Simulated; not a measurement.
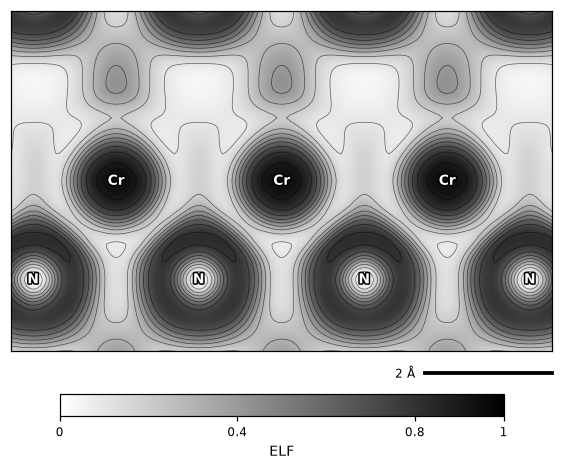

Figure. CrN. Electron localisation function on the (110) plane of the conventional cell.

Space group P-6m2; a structure from a database of computed crystals, not necessarily the ambient phase; the program warned that a starting moment wasn't kept; spin-polarised, but the moments vanished.

Level of theory: Kohn-Sham DFT of a periodic cell, BLYP with D3(BJ), built-in PAW.

In a PAW calculation such maps are meaningful between the atoms, not at the nuclei.

```cif
data_structure
_symmetry_space_group_name_H-M 'P 1'
_symmetry_Int_Tables_number 1
_cell_length_a 2.6716
_cell_length_b 2.6716
_cell_length_c 2.5911
_cell_angle_alpha 90.000
_cell_angle_beta 90.000
_cell_angle_gamma 120.000
_cell_volume 16.02
loop_
_atom_site_label
_atom_site_type_symbol
_atom_site_fract_x
_atom_site_fract_y
_atom_site_fract_z
_atom_site_occupancy
Cr1 Cr 0.66667 0.33333 0.50000 1
N1 N 0.33333 0.66667 0.00000 1
```

Question: Describe what can be read from this map.

Answer: The plane passes through Cr and N nuclei. Cr–N (2.01 Å): the ELF peaks at about 0.80 in the valence shell of N, 0.7 Å from its nucleus, and is about 0.25 at the midpoint; no shared electron pair shows on this line. The features right at Cr lie inside the PAW spheres, where the map follows smoothed inner orbitals and isn't to be read closely.

Run time: the BLYP+D3(BJ) cell relaxation behind this (2 atoms in its input) took 34 s of wall time on 2 threads of Arm Neoverse V1, with a peak memory of 0.35 GiB. The command was `dft run input.yaml --threads 2 --pin off --max-ram 5632MiB --backend cpu --events-out ev --progress --plain --runs-dir out`. The host was shared, so the time is rough. The program was a development build.
